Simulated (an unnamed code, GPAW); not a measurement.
# SrHg2N2 (model structure): what the settings do to the optical spectrum

Settings are changed, step by step, from a base run on SrHg2N2 (model structure). The cell was made here by substitution or stacking, whether or not such a phase is known. It was built so: All Cd replaced by Hg and P replaced by N in the P-3m1 structure of SrCd2P2. The cell is first relaxed with the unnamed code.

Main program and level: GPAW 26.7.0; DFT, RPBE, plane-wave PAW (GPAW data sets), scalar-relativistic, RPA, optical limit.

## (1) Set-up

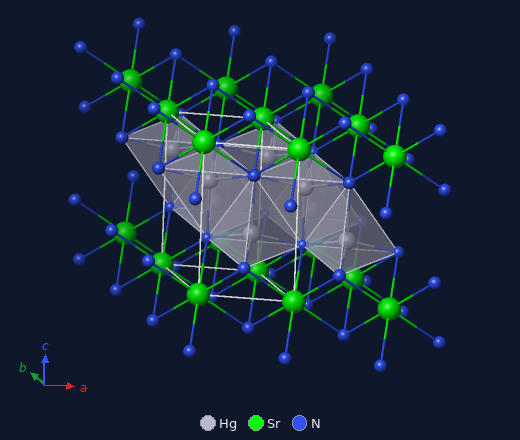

Start, viewed slightly off an axis; mercury light grey, strontium green, nitrogen blue. 2×2×1 cells are drawn. Some periodic images of atoms are drawn too.

## (2) Relaxation

The structure was built or cut out here, so it is relaxed before any spectrum is computed.

This step: DFT, RPBE, plane-wave PAW, default files, scalar-relativistic, relaxation (unnamed code).

input.yaml reads:

```yaml
crystal:
  lattice:
    - [3.8191165968, 0.0, 0.0]
    - [-1.9095582984, 3.3074519928, 0.0]
    - [0.0, 0.0, 6.40519757]
  atoms:
    - { symbol: Hg, position: [0.6666666667, 0.3333333333, 0.36512872] }
    - { symbol: Hg, position: [0.3333333333, 0.6666666667, 0.63487128] }
    - { symbol: Sr, position: [0.0, 0.0, 0.0] }
    - { symbol: "N", position: [0.3333333333, 0.6666666667, 0.25432521] }
    - { symbol: "N", position: [0.6666666667, 0.3333333333, 0.74567479] }
kpoints:
  mp_grid: { grid: [7, 7, 4] }
scf:
  occupations: { method: fermi_dirac, width: 0.05 }
hamiltonian:
  xc: rpbe
output:
  forces: true
  stress: true
relax:
  f_tol: 0.02
  max_steps: 50
  cell: {}
```

Run with:

```console
> dft run input.yaml --threads 1 --pin off --max-ram 4096MiB --backend cpu --events-out ev --progress --plain --runs-dir out
```

Numbers of over 12 decimals in the logs are rounded to 6 here.

Output:

```text
Engine: dft, aarch64-unknown-linux-gnu
Pseudopotentials: kind: paw
Pseudopotential: Hg, paw, valence charge 20, recommended cutoff 420 eV (normal), Hg.paw
Pseudopotential: Sr, paw, valence charge 10, recommended cutoff 420 eV (normal), Sr.paw
Pseudopotential: N, paw, valence charge 5, recommended cutoff 420 eV (normal), N.paw
Functional definition: RPBE
  parameter kappa = 0.804
[...]
cell:  # Å, volume = 93.2350 Å³
    - [3.914072, 0.0, 0]
    - [-1.957036, 3.389686, 0]
    - [0, 0, 7.027336]
  atoms:
    - { symbol: Hg, position: [0.666667, 0.333333, 0.343356] }
    - { symbol: Hg, position: [0.333333, 0.666667, 0.656644] }
    - { symbol: Sr, position: [0, 0, 4.3332895374886796e-19] }
    - { symbol: N, position: [0.333333, 0.666667, 0.226234] }
    - { symbol: N, position: [0.666667, 0.333333, 0.773766] }
[key lines of the parts left out:]
SCF converged after 7 iterations
Free energy (F): -31975.927115 eV
Fermi energy:    11.320058 eV
P = ⅓ Tr σ = 0.0228 GPa (0.228 kbar)
```

It took 50 s on 1 thread of Arm Neoverse V1, shared host; peak memory 0.4 GiB.

Step by step:

```
step  energy less that of the first step (eV)  largest force component (eV/Å)  pressure (GPa)  volume (Å³)
   1                                   0.0000                          1.4341           16.49        80.91
   2                                  -0.7240                          0.3185           -0.16        92.81
   3                                  -0.7674                          0.1529           -0.06        92.42
   4                                  -0.7904                          0.1328            0.10        92.04
   5                                  -0.7958                          0.0519           -0.02        92.40
   6                                  -0.7965                          0.0098            0.04        92.48
   7                                  -0.7964                          0.0064           -0.05        92.59
   8                                  -0.7965                          0.0001            0.00        92.52
  9*                                  -0.8277                          0.0012            0.42        92.52
  10                                  -0.8282                          0.0103           -0.11        93.34
  11                                  -0.8285                          0.0115            0.02        93.24
 12*                                  -0.8294                          0.0112            0.02        93.24
```

Relaxation steps marked * repeat the geometry before them on a plane-wave basis chosen anew for their cell, so energy and pressure can jump there. Relaxation step 7 was tried and not accepted.

Forces are held to the 12 operations that the run works with; a distortion that breaks them can't arise in this run.

```
conventional cell, symmetrised  before  after   change
                         a (Å)   3.819  3.914   +2.5 %
                         b (Å)   3.819  3.914   +2.5 %
                         c (Å)   6.405  7.027   +9.7 %
              volume (Å³/atom)   16.18  18.65  +15.2 %
```

The atoms that moved most (Å, as changes of fractional coordinates times the final cell):

```
atom     dx     dy      dz  length
  N5  0.000  0.000   0.197   0.197
  N4  0.000  0.000  -0.197   0.197
 Hg2  0.000  0.000   0.153   0.153
 Hg1  0.000  0.000  -0.153   0.153
```

The relaxed structure:

```cif
data_structure
_symmetry_space_group_name_H-M 'P 1'
_symmetry_Int_Tables_number 1
_cell_length_a 3.9141
_cell_length_b 3.9141
_cell_length_c 7.0273
_cell_angle_alpha 90.000
_cell_angle_beta 90.000
_cell_angle_gamma 120.000
_cell_volume 93.24
loop_
_atom_site_label
_atom_site_type_symbol
_atom_site_fract_x
_atom_site_fract_y
_atom_site_fract_z
_atom_site_occupancy
Hg1 Hg 0.66667 0.33333 0.34336 1
Hg2 Hg 0.33333 0.66667 0.65664 1
Sr3 Sr 0.00000 0.00000 0.00000 1
N4 N 0.33333 0.66667 0.22623 1
N5 N 0.66667 0.33333 0.77377 1
```

The relaxation ends with a largest force component of 0.011 eV/Å and a pressure of 0.02 GPa.

## (3) Ground state

The self-consistent density comes first; it also tells whether there is a gap, which decides the occupations and the need for a Drude term.

This step: DFT, RPBE, plane-wave PAW (GPAW data sets), scalar-relativistic, ground state (GPAW 26.7.0).

gs.py reads:

```python
from ase import Atoms
from ase.dft.bandgap import bandgap
from gpaw import GPAW, PW, FermiDirac

atoms = Atoms(['Hg', 'Hg', 'Sr', 'N', 'N'],
              cell=[[3.914072202170, 0.000000000000, 0.000000000000],
                    [-1.957036101085, 3.389685959326, 0.000000000000],
                    [0.000000000000, 0.000000000000, 7.027336388600]],
              scaled_positions=[[0.666666666667, 0.333333333333, 0.343355922300],
                                [0.333333333333, 0.666666666667, 0.656644077700],
                                [0.000000000000, 0.000000000000, 0.000000000000],
                                [0.333333333333, 0.666666666667, 0.226234084700],
                                [0.666666666667, 0.333333333333, 0.773765915300]],
              pbc=[True, True, True])
atoms.calc = GPAW(mode=PW(500), xc='RPBE', kpts={'size': (7, 7, 3), 'gamma': True},
                  occupations=FermiDirac(0.05), maxiter=150, txt='gs.txt')
print('energy (eV)', atoms.get_potential_energy())
print('Fermi level (eV)', atoms.calc.get_fermi_level())
print('valence electrons', atoms.calc.get_number_of_electrons())
print('gap (eV)', bandgap(atoms.calc, output=None)[0])
print('direct gap (eV)', bandgap(atoms.calc, direct=True, output=None)[0])
atoms.calc.write('gs.gpw')
```

Run with:

```console
> OMP_NUM_THREADS=1 python gs.py
```

Output:

```text
__  _  _
 | _ |_)|_||  |
 |__||  | ||/\| - 26.7.0

Versions:
  Python: 3.12.14
  ASE:    3.29.0
  Numpy:  2.5.5
  Scipy:  1.18.1
  Libxc:  7.0.0

Input parameters:
  mode=PW(ecut=500.0),
  kpts=MonkhorstPack(size=(7, 7, 3), gamma=True),
  maxiter=150,
  occupations=Occupations(name='fermi-dirac', width=0.05, fixmagmom=False),
  xc=XC(name='RPBE')

Diagonalizing LCAO Hamiltonian
Converting LCAO to pw mode

[...]
|          0 |       -56.529 |     2.000 |
|        ... |               |           |
|         19 |        -0.002 |     2.000 |
|         20 |         0.488 |     2.000 |
[...]
|         34 |        15.493 |     0.000 |
|        ... |               |           |
|         36 |        15.505 |     0.000 |

No gap
No difference between direct/indirect transitions

--- standard output ---
energy (eV) -15.270718
Fermi level (eV) 6.377144
valence electrons 56.0
gap (eV) 0.0
direct gap (eV) 0.0
[key lines of the parts left out:]
Converged in 11 steps
Free energy:     -15.272723
dipole moment: (-7.695915, -13.329715, -27.634534)  # |e|*Ang
```

Numbers from this step:

| Property | Result |
| --- | --- |
| energy | -15.27 eV |
| Fermi energy | 6.377 eV |
| electrons | 56 |

There are states at the Fermi level within the smearing, so the occupations stay smeared and the carriers get a Drude term.

## (4) Bands for the response

The response needs many more empty bands than the density does.

This step: DFT, RPBE, plane-wave PAW (GPAW data sets), scalar-relativistic, bands at fixed density (GPAW 26.7.0).

nscf.py reads:

```python
from ase.dft.bandgap import bandgap
from gpaw import GPAW, FermiDirac

calc = GPAW('gs.gpw').fixed_density(kpts={'size': (10, 10, 6), 'gamma': True}, nbands=66, convergence={'bands': 60},
                                    occupations=FermiDirac(0.05), txt='nscf.txt')
print('gap (eV)', bandgap(calc, output=None)[0])
print('direct gap (eV)', bandgap(calc, direct=True, output=None)[0])
print('top band over the Fermi level (eV)', min(calc.get_eigenvalues(kpt=k)[59] for k in range(len(calc.get_ibz_k_points()))) - calc.get_fermi_level())
calc.write('full.gpw', mode='all')
```

Run with:

```console
> OMP_NUM_THREADS=1 python nscf.py
```

Output:

```text
Diagonalizing LCAO Hamiltonian
Converting LCAO to pw mode
convergence criteria:
- Maximum integral of absolute [eigenst]ate change: 4e-08 eV^2 / valence electron
maximum number of iterations: 150

SCF iterations
|iter     |      energy | eigst |  dens |
|iter:   1||             | +3.00 |       |
|iter:   2||             | +1.74 |       |
|iter:   3||             | +0.52 |       |
[...]
|iter:  12||             | -6.76 |       |
|iter:  13||             | -7.36 |       |
|iter:  14||             | -7.82c|       |
SCF steps: 14
  __  _  _
 | _ |_)|_||  |
 |__||  | ||/\| - 26.7.0

Versions:
  Python: 3.12.14
  ASE:    3.29.0
  Numpy:  2.5.5
  Scipy:  1.18.1
  Libxc:  7.0.0

Input parameters:
  mode=PW(ecut=500.0),
  convergence={'bands': 60},
  gpts=array([21, 21, 40]),
  kpts=MonkhorstPack(size=(10, 10, 6), gamma=True),
  maxiter=150,
  nbands=66,
  occupations=Occupations(name='fermi-dirac', width=0.05, fixmagmom=False),
  parallel={},
  xc=XC(name='RPBE')

--- standard output ---
gap (eV) 0.0
direct gap (eV) 0.0
top band over the Fermi level (eV) 22.467191
```

## (5) Dielectric function, RPA

Transitions between filled and empty bands, summed over the zone, give the optical response, so mesh, band count and broadening shape it.

The induced potential is part of this response.

This step: DFT, RPBE, plane-wave PAW (GPAW data sets), scalar-relativistic, RPA, optical limit (GPAW 26.7.0).

df.py reads:

```python
from gpaw.response.df import DielectricFunction

df = DielectricFunction('full.gpw', frequencies={'type': 'nonlinear', 'domega0': 0.03, 'omega2': 8},
                        ecut=50,
                        eta=0.1,
                        nbands=60,
                        rate=0.1,
                        txt='df.txt')
for direction in ['x', 'z']:
    df.get_dielectric_function(xc='RPA', direction=direction, filename=f'df_{direction}.csv')
```

Run with:

```console
> OMP_NUM_THREADS=1 python df.py
```

Output:

```text
Using integrator: PointIntegrator
NonLinearFrequencyDescriptor(from 0.000 to 88.070 eV, 529 points)
Nonperiodic BCs:  [False False False]
Using integrator: PointIntegrator
NonLinearFrequencyDescriptor(from 0.000 to 88.070 eV, 529 points)
Nonperiodic BCs:  [False False False]
Using integrator: PointIntegrator

Calculating chi0 body with:
    Ground state adapter containing:
    Number of spins: 1
    Number of kpoints: 600
    Number of irreducible kpoints: 72
    Number of completely occupied states: 24
    Number of partially occupied states: 29

[...]
Integral kind: spectral function wings

Calculating drude chi0 with:
    Number of frequency points:529
    Plasma frequency decay rate: 0.1 eV

    Ground state adapter containing:
    Number of spins: 1
    Number of kpoints: 600
    Number of irreducible kpoints: 72
    Number of completely occupied states: 24
    Number of partially occupied states: 29

Symmetries of q_c:
    Direct symmetries (Uq -> q): 12
    Indirect symmetries (TUq -> q): 0
In total 12 allowed symmetries.

72 groups of equivalent kpoints. 88.0% reduction.

Integral kind: intraband
Plasma frequency:
[[0.51-0.j 0.  +0.j 0.  +0.j]
 [0.  +0.j 0.51-0.j 0.  -0.j]
 [0.  +0.j 0.  -0.j 0.29+0.j]]
```

Read-outs, printed or worked out from the files:

- centre of weight of the strongest loss peak in the window: 14.46 eV

The Im ε has structure finer than the step of the table below, so its rows give means over 1 eV, whole bins alone (the curve runs from 0.305 to 19.9 eV). Peaks (eV: height): E ∥ x 0.7: 13.7, 1.1: 10.9, 2.2: 9.86, 4.4: 10.6; E ∥ z 0.7: 12.0, 2.0: 9.37, 3.3: 5.10, 4.9: 7.26, 7.4: 5.40.

Sum at mesh points, not converged in k. The Im ε by photon energy; means over each step:

```
photon energy (eV)  E ∥ x  E ∥ z
                 1   10.7   8.57
                 2   8.51   7.72
                 3   5.22   4.47
                 4   7.95   4.00
                 5   7.44   6.56
                 6   4.17   4.13
                 7   3.88   4.84
                 8   3.34   3.74
                 9   2.59   2.28
                10   1.86   2.19
                11   1.90   1.75
                12   1.31   1.52
                13  0.941   1.13
                14  0.749  0.882
                15  0.602  0.765
                16  0.538  0.710
                17  0.600  0.726
                18  0.567  0.711
                19  0.671  0.679
```

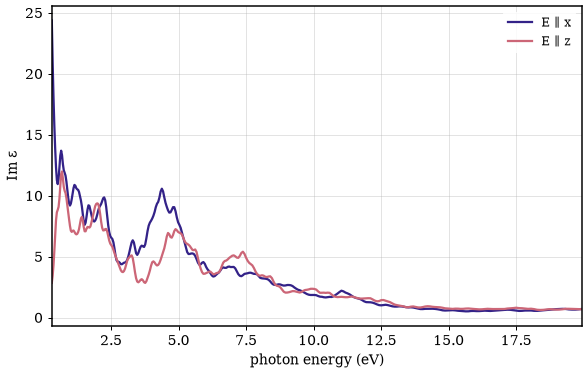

Im ε against photon energy.

## (6) Fewer bands

Transitions reach only as high as the empty bands summed, and the bands left out also lower the static response.

df.py: that of step 5 with these lines changed.

```diff
@@ -5,6 +5,6 @@
                         eta=0.1,
-                        nbands=60,
+                        nbands=38,
                         rate=0.1,
                         txt='df.txt')
-for direction in ['x', 'z']:
+for direction in ['x']:
     df.get_dielectric_function(xc='RPA', direction=direction, filename=f'df_{direction}.csv')
```

Run with:

```console
> OMP_NUM_THREADS=1 python df.py
```

Output:

```text
Using integrator: PointIntegrator
NonLinearFrequencyDescriptor(from 0.000 to 72.933 eV, 510 points)
Nonperiodic BCs:  [False False False]
Using integrator: PointIntegrator
NonLinearFrequencyDescriptor(from 0.000 to 72.933 eV, 510 points)
Nonperiodic BCs:  [False False False]
Using integrator: PointIntegrator

Calculating chi0 body with:
    Ground state adapter containing:
    Number of spins: 1
    Number of kpoints: 600
    Number of irreducible kpoints: 72
    Number of completely occupied states: 24
    Number of partially occupied states: 29

[...]
Integral kind: spectral function wings

Calculating drude chi0 with:
    Number of frequency points:510
    Plasma frequency decay rate: 0.1 eV

    Ground state adapter containing:
    Number of spins: 1
    Number of kpoints: 600
    Number of irreducible kpoints: 72
    Number of completely occupied states: 24
    Number of partially occupied states: 29

Symmetries of q_c:
    Direct symmetries (Uq -> q): 12
    Indirect symmetries (TUq -> q): 0
In total 12 allowed symmetries.

72 groups of equivalent kpoints. 88.0% reduction.

Integral kind: intraband
Plasma frequency:
[[0.51-0.j 0.  +0.j 0.  +0.j]
 [0.  +0.j 0.51-0.j 0.  -0.j]
 [0.  +0.j 0.  -0.j 0.29+0.j]]
```

The runs together. Im ε against photon energy; read off at these points:

```
photon energy (eV)  base run  fewer bands
               0.7      12.9         12.9
               1.0      9.30         9.26
               1.1      10.5         10.4
               1.7      9.14         9.05
               2.0      8.56         8.50
               2.2      9.74         9.65
               3.0      4.51         4.46
               4.0      8.03         7.93
               4.4      10.5         10.4
               5.0      7.73         7.86
               6.0      4.25         4.38
               7.0      4.15         4.32
               8.0      3.32            -
               9.0      2.66            -
              10.0      1.85            -
              11.0      2.16            -
              12.0      1.26            -
              13.0     0.900            -
              14.0     0.697            -
              15.0     0.595            -
              16.0     0.535            -
              17.0     0.620            -
              18.0     0.582            -
              19.0     0.693            -
```

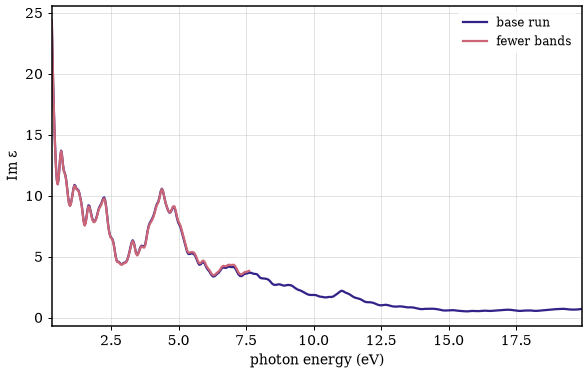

Im ε, plotted against photon energy.

## (7) Broadening, 0.5 eV

The broadening is typed; it stands in for lifetimes and for the finite mesh, and it sets peak heights.

df.py: that of step 6 with these lines changed.

```diff
@@ -4,4 +4,4 @@
                         ecut=50,
-                        eta=0.1,
-                        nbands=38,
+                        eta=0.5,
+                        nbands=60,
                         rate=0.1,
```

Run with:

```console
> OMP_NUM_THREADS=1 python df.py
```

Output:

```text
Using integrator: PointIntegrator
NonLinearFrequencyDescriptor(from 0.000 to 88.070 eV, 529 points)
Nonperiodic BCs:  [False False False]
Using integrator: PointIntegrator
NonLinearFrequencyDescriptor(from 0.000 to 88.070 eV, 529 points)
Nonperiodic BCs:  [False False False]
Using integrator: PointIntegrator

Calculating chi0 body with:
    Ground state adapter containing:
    Number of spins: 1
    Number of kpoints: 600
    Number of irreducible kpoints: 72
    Number of completely occupied states: 24
    Number of partially occupied states: 29

[...]
Integral kind: spectral function wings

Calculating drude chi0 with:
    Number of frequency points:529
    Plasma frequency decay rate: 0.1 eV

    Ground state adapter containing:
    Number of spins: 1
    Number of kpoints: 600
    Number of irreducible kpoints: 72
    Number of completely occupied states: 24
    Number of partially occupied states: 29

Symmetries of q_c:
    Direct symmetries (Uq -> q): 12
    Indirect symmetries (TUq -> q): 0
In total 12 allowed symmetries.

72 groups of equivalent kpoints. 88.0% reduction.

Integral kind: intraband
Plasma frequency:
[[0.51-0.j 0.  +0.j 0.  +0.j]
 [0.  +0.j 0.51-0.j 0.  -0.j]
 [0.  +0.j 0.  -0.j 0.29+0.j]]
```

The Im ε has structure finer than the step of the table below, so its rows give means over 1 eV, whole bins alone (the curve runs from 0.305 to 19.9 eV). Peaks (eV: height): base run 0.7: 13.7, 1.1: 10.9, 2.2: 9.86, 4.4: 10.6; broadening, 0.5 eV 0.7: 8.06, 4.4: 7.41.

The runs together. Table of Im ε by photon energy; means over each step:

```
photon energy (eV)  base run  broadening, 0.5 eV
                 1      10.7                7.90
                 2      8.51                7.10
                 3      5.22                5.71
                 4      7.95                6.79
                 5      7.44                6.45
                 6      4.17                4.42
                 7      3.88                3.73
                 8      3.34                3.19
                 9      2.59                2.56
                10      1.86                2.00
                11      1.90                1.79
                12      1.31                1.38
                13     0.941                1.02
                14     0.749               0.820
                15     0.602               0.678
                16     0.538               0.612
                17     0.600               0.622
                18     0.567               0.619
                19     0.671               0.669
```

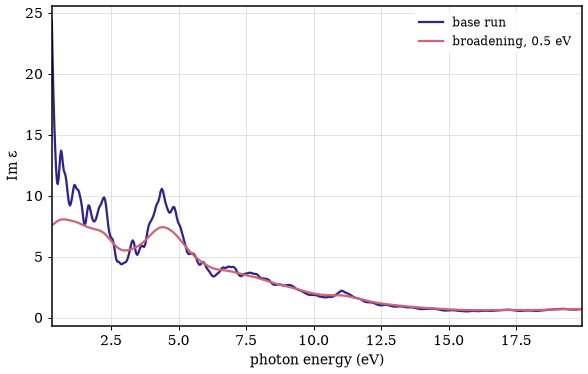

Im ε against photon energy.

[end of part 1 of 2]

[Machine, clock and banner lines and Python warnings are left out of the logs.]

[Logs are printed without paths, hosts, clocks, repeated set-up lines and the standing remarks that a program may print on its own settings, such as how far it seeks lower states.]

[Hosts, paths, dates, database ids (printed as entryN), source tags and the programs' standing remarks are cut or masked in the printed files.]
